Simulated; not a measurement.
# Sharvin conductance of ThCo5 (P6/mmm), part 2 of 3

Wanted: the ballistic conductance of ThCo5 (P6/mmm) along low-index directions, as a figure of merit for narrow wires.

unnamed code; plane-wave DFT, PBEsol, PAW files, collinear spin; ballistic transport by layer matching (Landauer), zero bias.

So far. Step 2 (The bulk crystal): The pressure of -6.9 GPa shows that this functional would shrink the cell, by an amount that the stiffness sets; the lattice is kept as given.

### 3. Current along the normal of (001)

The cell is set up so that its first two vectors span the (001) plane. A perfect crystal passes every channel, so the count of right-moving states at the Fermi level is the result. The mesh across the current, 18×18, is finer than the density's, because channels open and close sharply across the zone. Energies from -0.27 to 0.27 eV in steps of 0.036 eV cover the slope of the Fermi function at 300 K, so the program can form a conductance.

The input, input.yaml:

```yaml
crystal:
  lattice:
    - [4.949016867, 0.0, 0.0]
    - [-2.4745084335, 4.2859743306, 0.0]
    - [0.0, 0.0, 3.99216942]
  atoms:
    - { symbol: Th, position: [0.0, 0.0, 0.0] }
    - { symbol: Co, position: [0.6666666667, 0.3333333333, 0.0], spin: 2.0 }
    - { symbol: Co, position: [0.3333333333, 0.6666666667, 0.0], spin: 2.0 }
    - { symbol: Co, position: [0.5, 0.0, 0.5], spin: 2.0 }
    - { symbol: Co, position: [0.0, 0.5, 0.5], spin: 2.0 }
    - { symbol: Co, position: [0.5, 0.5, 0.5], spin: 2.0 }
magnetization:
  spin_polarized: true
hamiltonian:
  xc: pbesol
scf:
  occupations: { method: methfessel_paxton, width: 0.05 }
kpoints:
  mp_grid: { grid: [9, 9, 10] }
output:
  transmission:
    leads: [[0, 0]]
    kmesh: [18, 18]
    e_range: [-0.27, 0.27]
    de: 0.036
```

Run with:

```bash
dft run input.yaml --threads 4 --pin off --max-ram 15360MiB --backend cpu --events-out ev --progress --plain --runs-dir out
```

Numbers of over 12 decimals in the logs are rounded to 6 here.

Output:

```text
[...]
Crystal: 6 atoms, lattice volume = 84.679 Å³
Basis set: ecut = 420 eV, 1675 PW (Γ)
Bands: 65, of which v1, the nominal top of the filled ones, is band 49 counted from 1 (48 counted from 0)
Symmetry: 24 space group operations
[...]
k-points: 72 of 810
[...]
Starting moments: Σ|m| = 10 μB on 5 of 6 sites
[...]
SCF iter   1: F=—  HF=-38524.180304 eV  |F-HF|=—  |Δ(HF+E_count)|=         —  Δρ=1.18e-1 (↑1.18e-1 ↓6.84e-2)  dr2=1.78e1  dr2_m=7.88e-1  M=7.345 μB ∫|m|=8.164 μB  β_m=0.30  ethr=3.10e-3  ⟨swp⟩=4.8  Hψ=27098  notcnv=0  defer=31
[...]
SCF iter  19: F=-38521.777197 eV  HF=-38521.777197 eV  |F-HF|=3.57e-8  |Δ(HF+E_count)|=   3.70e-9  S|Δr|=    0.00e0  Δρ=5.96e-6 (↑1.33e-6 ↓5.96e-6)  dr2=3.90e-8  dr2_m=4.29e-9  M=6.244 μB ∫|m|=7.668 μB  ethr=1.03e-10  ⟨swp⟩=8.0  Hψ=25423  notcnv=0
SCF 1 converged in 19 iterations: F = -38521.777197 eV  dr2 = 3.90e-8
[...]
transmission: 64 of 592 steps passed
transmission: 120 of 592 steps passed
[...]
transmission: 592 of 592 steps passed
[...]
SCF converged after 19 iterations
Magnetization: 6.2442 μB (51.6221 up, 45.3779 down)
Absolute magnetization: 7.6690 μB (∫|ρ↑−ρ↓|, with the PAW one-centre terms)
[...]
Per-site moments (μB) at R_I (Å): [(-0.184672, 1.178643), (1.316631, 1.012552), (1.316631, 1.012552), (1.434312, 1.012552), (1.434312, 1.012552), (1.434312, 1.012552)]
Free energy (F): -38521.777197 eV
[...]
Internal energy: -38521.777332 eV  (E = F + TS)
E sigma→0 (E₀):  -38521.777231 eV
Entropy (-TS):   0.000135 eV (0.023 meV/atom)
Fermi energy:    17.637343 eV
[...]
--- Band table (eV; the first three rows and the last of 144) ---
  k-point 0 ↑: bands = [... 45 lower, 16.4562, 16.4562, 17.3140, 17.3140, 17.3224, 17.6690, 18.6662, 18.6662, ... 12 higher]
  k-point 1 ↑: bands = [... 45 lower, 16.4600, 16.4600, 17.1936, 17.1936, 17.3225, 17.6916, 18.2096, 18.5969, ... 12 higher]
  k-point 2 ↑: bands = [... 45 lower, 16.4884, 16.4884, 16.8614, 16.8614, 17.2685, 17.3226, 17.7693, 18.3910, ... 12 higher]
  k-point 71 ↓: bands = [... 45 lower, 17.5932, 17.8088, 17.8088, 18.1333, 18.3568, 18.3568, 18.6357, 19.1607, ... 12 higher]
--- Transmission ---
  basis      : 187 plane waves across, 8 finite elements along
  points     : 37, standing for a mesh of 18 x 18
  filling    : by the input's occupations and mesh, since the crystals that have channels conduct as metals do. If one of these is a semiconductor, that mesh has misplaced its level
  energies   : 16 from -0.270000 to 0.270000 eV about the Fermi level, 0.036000 eV apart; the leads are filled to 0.000000 eV, and channels, transmission and decay are at 0.018000 eV
  crystal 0  : Th1Co5, at the sites [0, 0], period 3.9922 Å: whole cells are its period
    offset         : up to 0.0000 Å between an atom of the period and one for which it stands
    filled         : 4.4 meV over the level at which it is neutral
    channels       : 1.469136e0 up, 3.027778e0 down
    conductance    : 7.6659e14 S/m² at 300 K; may be off by some 0.1 % by where its bands' edges are placed, 2.9 % from the k-mesh, 1.4 % from the distance to neutral
    slowest decay  : 0.0496 /Å at (0.2778, 0.2778)
```

Wall time 17 min (4 threads of Arm Neoverse V1, shared host); peak memory 0.87 GiB.

This step gave:

```yaml
free_energy: -38521.7772 eV
fermi_energy: 17.64 eV
magnetization: 6.244 μB
absolute_magnetization: 7.669 μB
site_moments: -0.1847, 1.317, 1.317, 1.434, 1.434, 1.434 μB
cell_area: 21.21 Å²
ballistic_conductance_of_the_lead: 7.67e14 S/m²
estimated_errors_of_the_lead_s_conductance: 0.1, 2.9, 1.4 % (band edges, k-mesh, distance from neutral)
lead_conductance_per_cell: 2.099 G₀
```

Per spin. The open channels, zone mean by energy, zero at the Fermi level:

| energy (eV) | lead up | lead down |
| --- | --- | --- |
| -0.270 | 1.39 | 2.16 |
| -0.234 | 1.42 | 2.69 |
| -0.198 | 1.50 | 2.62 |
| -0.162 | 1.52 | 2.62 |
| -0.126 | 1.55 | 2.03 |
| -0.090 | 1.55 | 1.82 |
| -0.054 | 1.50 | 2.00 |
| -0.018 | 1.46 | 2.34 |
| 0.018 | 1.47 | 3.03 |
| 0.054 | 1.44 | 3.68 |
| 0.090 | 1.29 | 4.37 |
| 0.126 | 1.23 | 4.35 |
| 0.162 | 1.29 | 3.58 |
| 0.198 | 1.16 | 2.88 |
| 0.234 | 1.19 | 3.66 |
| 0.270 | 1.08 | 2.93 |

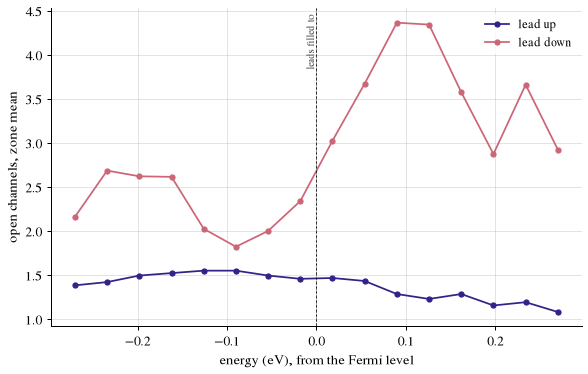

Open channels, zone mean, plotted against energy.

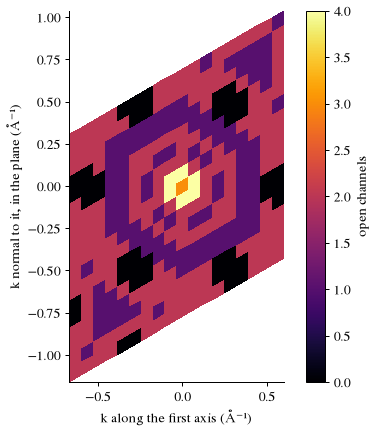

Open channels over k1 and k2. At -0.0180 eV from the Fermi level (the log's summary may quote the solved energy on the other side of it), spin up.

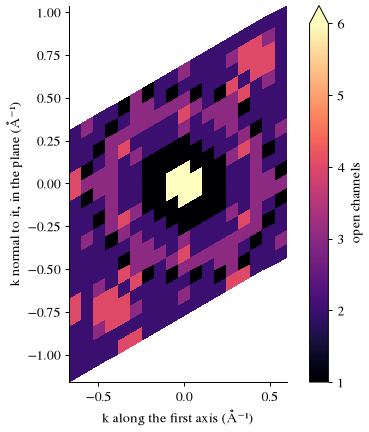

Open channels over k1 and k2. At -0.0180 eV from the Fermi level (the log's summary may quote the solved energy on the other side of it), spin down.

Spin up, k parallel (0, 0); listed up to 1.5 Å⁻¹. The Im kz of the slowest decaying states by energy, zero at the Fermi level:

| energy (eV) | decay 1 (Å⁻¹) | decay 2 (Å⁻¹) | decay 3 (Å⁻¹) | decay 4 (Å⁻¹) |
| --- | --- | --- | --- | --- |
| -0.270 | 0.104 | 0.311 | 0.581 | 0.745 |
| -0.234 | 0.134 | 0.309 | 0.621 | 0.687 |
| -0.198 | 0.158 | 0.307 | 0.625 | 0.665 |
| -0.162 | 0.179 | 0.303 | 0.558 | 0.711 |
| -0.126 | 0.197 | 0.300 | 0.487 | 0.756 |
| -0.090 | 0.214 | 0.295 | 0.413 | 0.768 |
| -0.054 | 0.230 | 0.29 | 0.335 | 0.762 |
| -0.018 | 0.244 | 0.247 | 0.284 | 0.757 |
| 0.018 | 0.125 | 0.258 | 0.277 | 0.751 |
| 0.054 | 0.270 | 0.271 | 0.746 | 0.880 |
| 0.090 | 0.262 | 0.283 | 0.741 | 0.886 |
| 0.126 | 0.253 | 0.295 | 0.737 | 0.888 |
| 0.162 | 0.242 | 0.306 | 0.732 | 0.890 |
| 0.198 | 0.231 | 0.317 | 0.727 | 0.891 |
| 0.234 | 0.219 | 0.327 | 0.723 | 0.892 |
| 0.270 | 0.205 | 0.337 | 0.719 | 0.893 |

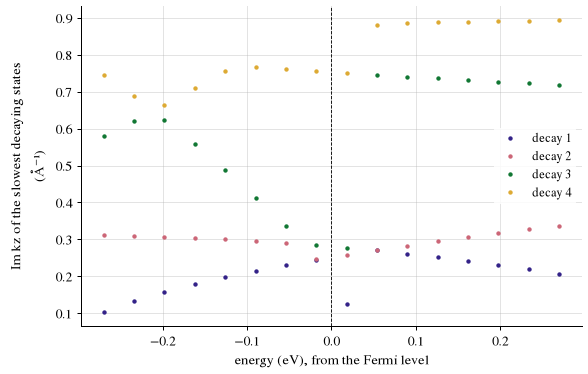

Im kz of the slowest decaying states, plotted against energy.

Spin down, k parallel (0, 0); listed up to 1.5 Å⁻¹. Table of Im kz of the slowest decaying states by energy, zero at the Fermi level:

| energy (eV) | decay 1 (Å⁻¹) | decay 2 (Å⁻¹) | decay 3 (Å⁻¹) | decay 4 (Å⁻¹) |
| --- | --- | --- | --- | --- |
| -0.270 | 0.133 | 0.287 | 0.489 | 0.573 |
| -0.234 | 0.315 | 0.449 | 0.550 | 0.586 |
| -0.198 | 0.341 | 0.403 | 0.517 | 0.600 |
| -0.162 | 0.0798 | 0.0819 | 0.346 | 0.364 |
| -0.126 | 0.123 | 0.271 | 0.350 | 0.387 |
| -0.090 | 0.142 | 0.153 | 0.377 | 0.408 |
| -0.054 | 0.149 | 0.391 | 0.428 | 0.679 |
| -0.018 | 0.147 | 0.397 | 0.447 | 0.700 |
| 0.018 | 0.136 | 0.396 | 0.466 | 0.708 |
| 0.054 | 0.107 | 0.388 | 0.484 | 0.716 |
| 0.090 | 0.371 | 0.501 | 0.723 | 0.765 |
| 0.126 | 0.174 | 0.336 | 0.518 | 0.731 |
| 0.162 | 0.244 | 0.265 | 0.535 | 0.739 |
| 0.198 | 0.0527 | 0.260 | 0.270 | 0.324 |
| 0.234 | 0.0867 | 0.314 | 0.358 | 0.369 |
| 0.270 | 0.111 | 0.350 | 0.406 | 0.406 |

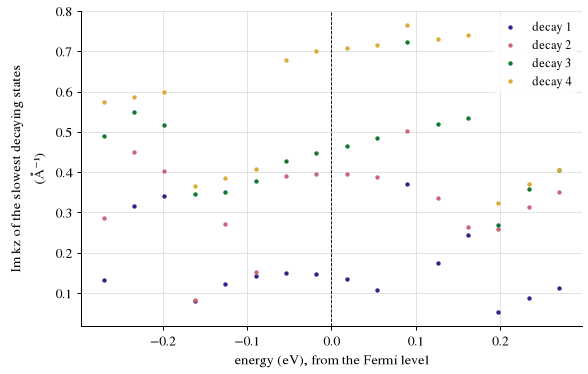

Im kz of the slowest decaying states, plotted against energy.

The program's largest error estimate for it is 2.9 %, from the k-mesh.

By hand: G/A = G0 N/A = 7.748×10⁻⁵ S × 2.099 / 21.21×10⁻²⁰ m² = 0.767×10¹⁵ S/m², with N the thermal mean of the channels per spin.

### 4. Current along the normal of (100)

System of this step: ThCo5. The structure is hexagonal, space group P6/mmm (No. 191). The conventional cell has a = 4.949 Å, b = 4.949 Å, c = 3.992 Å, α = 90.00°, β = 90.00°, γ = 120.00°. Th has 18 Co at 2.86 to 3.18 Å nearest. Co has 8 Co at 2.45 to 2.47 Å and 4 Th at 3.18 Å nearest. Nearest to Co lie 9 Co at 2.45 to 2.86 Å and 3 Th at 2.86 Å. Co has 8 Co at 2.45 to 2.47 Å and 4 Th at 3.18 Å nearest. built on the (1 0 0) plane. Farther neighbours are not listed.

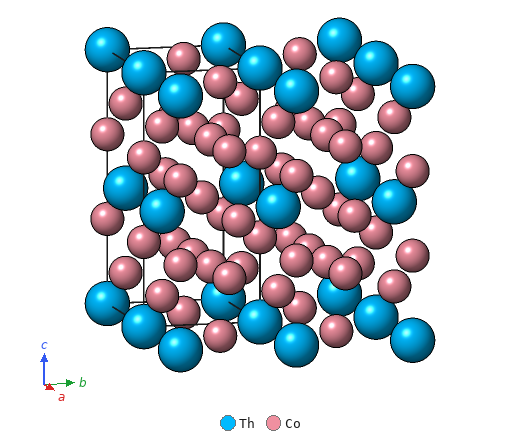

The cell of this step (thorium blue, cobalt pink). 2×2×1 cells are drawn. Some periodic images of atoms are drawn too.

The input, input.yaml:

```yaml
crystal:
  lattice:
    - [4.949016867, 0.0, 0.0]
    - [0.0, 3.99216942, 0.0]
    - [0.0, 0.0, 8.5719486612]
  atoms:
    - { symbol: Th, position: [0.0, 0.0, 0.0] }
    - { symbol: Co, position: [0.5, 0.5, 0.0], spin: 2.0 }
    - { symbol: Co, position: [0.5, 0.0, 0.1666666667], spin: 2.0 }
    - { symbol: Co, position: [0.25, 0.5, 0.25], spin: 2.0 }
    - { symbol: Co, position: [0.75, 0.5, 0.25], spin: 2.0 }
    - { symbol: Co, position: [0.0, 0.0, 0.3333333333], spin: 2.0 }
    - { symbol: Th, position: [0.5, 0.0, 0.5] }
    - { symbol: Co, position: [0.0, 0.5, 0.5], spin: 2.0 }
    - { symbol: Co, position: [0.0, 0.0, 0.6666666667], spin: 2.0 }
    - { symbol: Co, position: [0.25, 0.5, 0.75], spin: 2.0 }
    - { symbol: Co, position: [0.75, 0.5, 0.75], spin: 2.0 }
    - { symbol: Co, position: [0.5, 0.0, 0.8333333333], spin: 2.0 }
magnetization:
  spin_polarized: true
hamiltonian:
  xc: pbesol
scf:
  occupations: { method: methfessel_paxton, width: 0.05 }
kpoints:
  mp_grid: { grid: [8, 10, 5] }
output:
  transmission:
    leads: [[0, 0]]
    kmesh: [16, 18]
    e_range: [-0.27, 0.27]
    de: 0.036
```

Output:

```text
[...]
Crystal: 12 atoms, lattice volume = 169.359 Å³
Basis set: ecut = 420 eV, 3325 PW (Γ)
Bands: 129, of which v1, the nominal top of the filled ones, is band 97 counted from 1 (96 counted from 0)
Symmetry: 16 space group operations
[...]
k-points: 90 of 400
[...]
Starting moments: Σ|m| = 20 μB on 10 of 12 sites
[...]
SCF iter   1: F=—  HF=-77048.240500 eV  |F-HF|=—  |Δ(HF+E_count)|=         —  Δρ=1.18e-1 (↑1.18e-1 ↓6.74e-2)  dr2=3.50e1  dr2_m=1.61e0  M=14.659 μB ∫|m|=16.302 μB  β_m=0.30  ethr=3.10e-3  ⟨swp⟩=4.3  Hψ=65879  notcnv=0  defer=76
[...]
SCF iter  21: F=-77043.556770 eV  HF=-77043.556770 eV  |F-HF|=5.33e-8  |Δ(HF+E_count)|=   6.62e-9  S|Δr|=    0.00e0  Δρ=5.10e-6 (↑1.71e-6 ↓5.10e-6)  dr2=5.88e-8  dr2_m=6.19e-9  M=12.526 μB ∫|m|=15.363 μB  ethr=5.15e-11  ⟨swp⟩=7.0  Hψ=72118  notcnv=0
SCF 1 converged in 21 iterations: F = -77043.556770 eV  dr2 = 5.88e-8
[...]
transmission: 306 of 3060 steps passed
transmission: 612 of 3060 steps passed
[...]
transmission: 3060 of 3060 steps passed
[...]
SCF converged after 21 iterations
Magnetization: 12.5256 μB (103.2628 up, 90.7372 down)
Absolute magnetization: 15.3638 μB (∫|ρ↑−ρ↓|, with the PAW one-centre terms)
[...]
Per-site moments (μB) at R_I (Å): [(-0.184125, 1.178643), (1.438397, 1.012552), (1.317336, 1.012552), (1.439384, 1.012552), (1.439384, 1.012552), (1.317336, 1.012552), (-0.184125, 1.178643), (1.438397, 1.012552), (1.317336, 1.012552), (1.439384, 1.012552), (1.439384, 1.012552), (1.317336, 1.012552)]
Free energy (F): -77043.556770 eV
[...]
Internal energy: -77043.557680 eV  (E = F + TS)
E sigma→0 (E₀):  -77043.556998 eV
Entropy (-TS):   0.000910 eV (0.076 meV/atom)
Fermi energy:    17.635046 eV
Step filling:    the computed levels leave a gap of 0.0001 eV = 0.0 smearing widths at the electron count; against every level under it full and every level over it empty, smearing changes F+E_penalty+E_count by +0.407 meV and its σ→0 estimate by +0.180 meV
[...]
--- Band table (eV; the first three rows and the last of 180) ---
  k-point 0 ↑: bands = [... 93 lower, 16.4522, 16.4535, 16.4629, 16.5592, 17.3117, 17.3129, 17.3132, 17.3190, ... 28 higher]
  k-point 1 ↑: bands = [... 93 lower, 16.4316, 16.4398, 16.4481, 16.5940, 17.1386, 17.2035, 17.3118, 17.3130, ... 28 higher]
  k-point 2 ↑: bands = [... 93 lower, 16.3981, 16.4085, 16.5853, 16.7304, 16.7511, 16.9159, 17.0052, 17.3121, ... 28 higher]
  k-point 89 ↓: bands = [... 93 lower, 17.7571, 17.8970, 17.8970, 18.0449, 18.0449, 18.1298, 18.1298, 18.4718, ... 28 higher]
--- Transmission ---
  basis      : 173 plane waves across, 17 finite elements along
  points     : 90, standing for a mesh of 16 x 18
[...]
crystal 0  : Co10Th2, at the sites [0, 0], period 8.5719 Å: whole cells are its period
[...]
filled         : 1.1 meV over the level at which it is neutral
    channels       : 1.298611e0 up, 1.704861e0 down
[...]
slowest decay  : 0.0111 /Å at (0.1875, 0.2222)
```

The job ended after 1.7 h (4 threads; peak memory 2.8 GiB).

Numbers from this step:

| Item | Value |
| --- | --- |
| free energy | -77043.5568 eV |
| energy at zero smearing | -77043.5570 eV |
| magnetization | 12.53 μB |
| absolute magnetization | 15.36 μB |
| cell area | 19.76 Å² |
| ballistic conductance of the lead | 5.90e14 S/m² |
| estimated errors of the lead's conductance | 0.1, 7.7, 0.2 % (band edges, k-mesh, distance from neutral) |
| lead conductance per cell | 1.505 G₀ |

Per spin. Open channels, zone mean against energy, zero at the Fermi level:

| energy (eV) | lead up | lead down |
| --- | --- | --- |
| -0.270 | 1.23 | 2.42 |
| -0.234 | 1.26 | 2.62 |
| -0.198 | 1.25 | 2.96 |
| -0.162 | 1.30 | 2.77 |
| -0.126 | 1.32 | 2.31 |
| -0.090 | 1.32 | 1.59 |
| -0.054 | 1.34 | 1.49 |
| -0.018 | 1.35 | 1.42 |
| 0.018 | 1.30 | 1.70 |
| 0.054 | 1.20 | 2.37 |
| 0.090 | 1.20 | 2.30 |
| 0.126 | 1.13 | 2.84 |
| 0.162 | 1.18 | 2.24 |
| 0.198 | 1.09 | 1.92 |
| 0.234 | 0.962 | 2.48 |
| 0.270 | 0.809 | 2.12 |

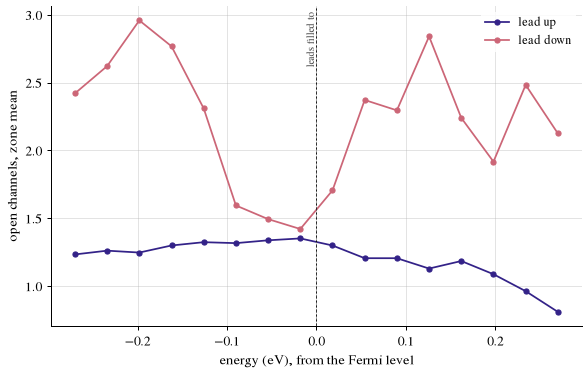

Open channels, zone mean against energy.

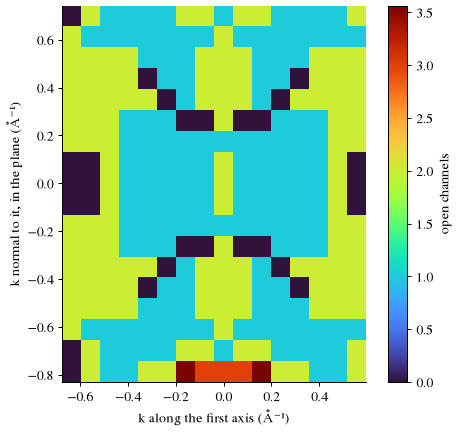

Open channels over k1 and k2. At -0.0180 eV from the Fermi level (the log's summary may quote the solved energy on the other side of it), spin up.

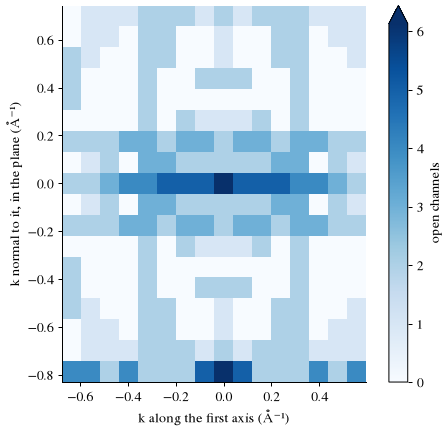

Open channels over k1 and k2. At -0.0180 eV from the Fermi level (the log's summary may quote the solved energy on the other side of it), spin down.

Spin up, k parallel (0, 0); listed up to 1.5 Å⁻¹. Im kz of the slowest decaying states against energy, zero at the Fermi level:

| energy (eV) | decay 1 (Å⁻¹) | decay 2 (Å⁻¹) | decay 3 (Å⁻¹) | decay 4 (Å⁻¹) |
| --- | --- | --- | --- | --- |
| -0.270 | 0.0750 | 0.0895 | 0.138 | 0.659 |
| -0.234 | 0.0964 | 0.106 | 0.118 | 0.650 |
| -0.198 | 0.0608 | 0.113 | 0.141 | 0.642 |
| -0.162 | 0.127 | 0.160 | 0.624 | 0.634 |
| -0.126 | 0.139 | 0.176 | 0.604 | 0.626 |
| -0.090 | 0.149 | 0.191 | 0.589 | 0.619 |
| -0.054 | 0.158 | 0.204 | 0.576 | 0.612 |
| -0.018 | 0.166 | 0.216 | 0.566 | 0.606 |
| 0.018 | 0.174 | 0.227 | 0.556 | 0.600 |
| 0.054 | 0.0314 | 0.180 | 0.238 | 0.548 |
| 0.090 | 0.0515 | 0.186 | 0.248 | 0.541 |
| 0.126 | 0.0643 | 0.191 | 0.257 | 0.534 |
| 0.162 | 0.0738 | 0.195 | 0.265 | 0.528 |
| 0.198 | 0.0812 | 0.199 | 0.274 | 0.522 |
| 0.234 | 0.0871 | 0.202 | 0.281 | 0.517 |
| 0.270 | 0.0918 | 0.205 | 0.289 | 0.512 |

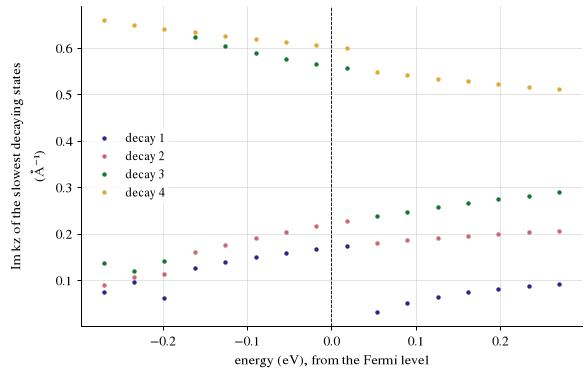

Im kz of the slowest decaying states against energy.

Spin down, k parallel (0, 0); listed up to 1.5 Å⁻¹. The Im kz of the slowest decaying states by energy, zero at the Fermi level:

| energy (eV) | decay 1 (Å⁻¹) | decay 2 (Å⁻¹) | decay 3 (Å⁻¹) | decay 4 (Å⁻¹) |
| --- | --- | --- | --- | --- |
| -0.270 | 0.0921 | 0.205 | 0.262 | 0.332 |
| -0.234 | 0.0808 | 0.182 | 0.253 | 0.256 |
| -0.198 | 0.0496 | 0.126 | 0.144 | 0.175 |
| -0.162 | 0.0137 | 0.164 | 0.220 | 0.386 |
| -0.126 | 0.0279 | 0.0611 | 0.179 | 0.195 |
| -0.090 | 0.0909 | 0.104 | 0.158 | 0.182 |
| -0.054 | 0.0251 | 0.0796 | 0.0948 | 0.175 |
| -0.018 | 0.161 | 0.228 | 0.388 | 0.517 |
| 0.018 | 0.0802 | 0.136 | 0.263 | 0.400 |
| 0.054 | 0.0875 | 0.134 | 0.292 | 0.412 |
| 0.090 | 0.0571 | 0.161 | 0.316 | 0.424 |
| 0.126 | 0.0902 | 0.176 | 0.208 | 0.336 |
| 0.162 | 0.0876 | 0.183 | 0.335 | 0.355 |
| 0.198 | 0.0336 | 0.0752 | 0.0827 | 0.184 |
| 0.234 | 0.121 | 0.130 | 0.148 | 0.178 |
| 0.270 | 0.152 | 0.160 | 0.167 | 0.192 |

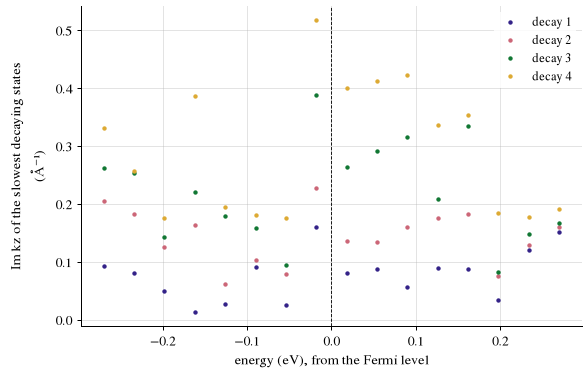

Im kz of the slowest decaying states, plotted against energy.

The ballistic conductance of the lead is 5.9e14 S/m², 23 % under the 7.7e14 S/m² of the last finished run.

(Continued in part 3 of 3.)

[Logs are printed without paths, hosts, clocks, repeated set-up lines and the standing remarks that a program may print on its own settings, such as how far it seeks lower states.]

[Hosts, paths, dates, database ids (printed as entryN), source tags and the programs' standing remarks are cut or masked in the printed files.]
